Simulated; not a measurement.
## ZnSi2NH6Cl (charge +1): single-point calculation

ZnSi2NH6Cl, charge +1, multiplicity 2, computed with UHF, mp2/def2-mTZVPP.

The geometry comes from this level: PBE0-D4/def2-TZVP.

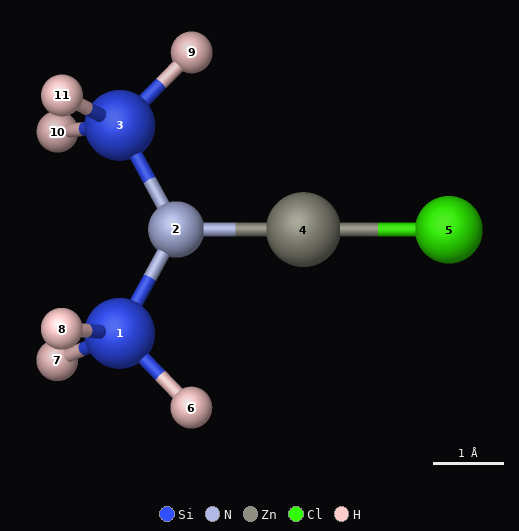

**Figure 1.** The structure as given in the input (ball-and-stick view, seen at a tilt; atoms are numbered from 1 in the order of the input). Sticks mark near contacts. Bond lengths as drawn: Cl–Zn 2.09 Å, H–Si 1.49 Å, N–Si 1.73 Å and N–Zn 1.82 Å.

## Input
```yaml
crystal:
  periodic: [false, false, false]
  atoms:
    - {symbol: Si, position_ang: [-1.542841, 0.378179, -0.389714]}
    - {symbol: N, position_ang: [0.089749, 0.132458, 0.112768]}
    - {symbol: Si, position_ang: [1.022054, -1.261797, -0.293538]}
    - {symbol: Zn, position_ang: [0.878482, 1.425383, 1.127292]}
    - {symbol: Cl, position_ang: [1.780848, 2.904472, 2.287710]}
    - {symbol: H, position_ang: [-2.017849, 1.670619, 0.181758]}
    - {symbol: H, position_ang: [-2.436764, -0.712006, 0.089854]}
    - {symbol: H, position_ang: [-1.664511, 0.444697, -1.872534]}
    - {symbol: H, position_ang: [2.362231, -1.130072, 0.346147]}
    - {symbol: H, position_ang: [0.381754, -2.514204, 0.195414]}
    - {symbol: H, position_ang: [1.212246, -1.394529, -1.764657]}
basis:
  gaussian: {orbitals: def2-mTZVPP}
total_charge: 1
magnetization: {spin_polarized: true, initial_magnetization: 1}
hamiltonian: {xc: {name: HF}}
correlation: {method: mp2, electrons: outside_noble_gas}
accuracy: high
```

Hardware: 4 threads of Intel Xeon @ 2.90GHz, 15 GiB of memory available, shared host.

Command:
```bash
dft run in.yaml --threads 4 --pin off --events-out ev --progress --plain --max-ram 11315MiB
```

## The program's output
```
Functional definition: HF
  name "HF"
  cite "Fock, Z. Phys. 61, 126 (1930) doi:10.1007/BF01340294"
  parent pbe
  exchange = exact_x
  correlation = 0
3369 factors; integrals over basis functions are off by at most 4.1e-8 eV
mean field evaluation 1: about -78169.6079 eV, gradient 3.5e1 eV
mean field evaluation 2: about -78169.6890 eV, gradient 3.5e1 eV
mean field evaluation 4: about -78176.5044 eV, gradient 5.1e0 eV
mean field evaluation 8: about -78177.2049 eV, gradient 4.0e-1 eV
mean field evaluation 16: about -78177.2154 eV, gradient 2.8e-8 eV
mean field evaluation 32: about -78175.0856 eV, gradient 2.6e-1 eV
mean field evaluation 64: about -78177.2144 eV, gradient 1.9e-1 eV
mean field -78177.21535964 eV, -2872.9596740468 hartree, gradient 4.2e-8 eV, S^2 0.763138; 2 other end points of the search recorded, 0 dependent functions left out
25 core orbitals not correlated: weight in the atoms' cores, before any rotation towards them, 1.000 or more for the frozen orbitals, at most 0.000 for the correlated occupied ones
reference -78177.21535964 eV, -2872.9596740468 hartree; 19, 18 occupied and 124, 125 virtual orbitals, 3369 factors
second order -21.66576127 eV of doubles, -0.00000000 eV of singles
Total energy: -78198.88112090 eV, -2873.7558760877 hartree
```

## Results in brief

| quantity | value |
| --- | --- |
| outcome | converged |
| total energy | −78198.8811 eV |
| mean-field energy | −78177.2154 eV |
| ⟨S²⟩ | 0.763 |
| SCF solution under orbital rotations | stable |
| wall time | 15 s (CPU time 55 s) |
| peak memory | 1.3 GiB |
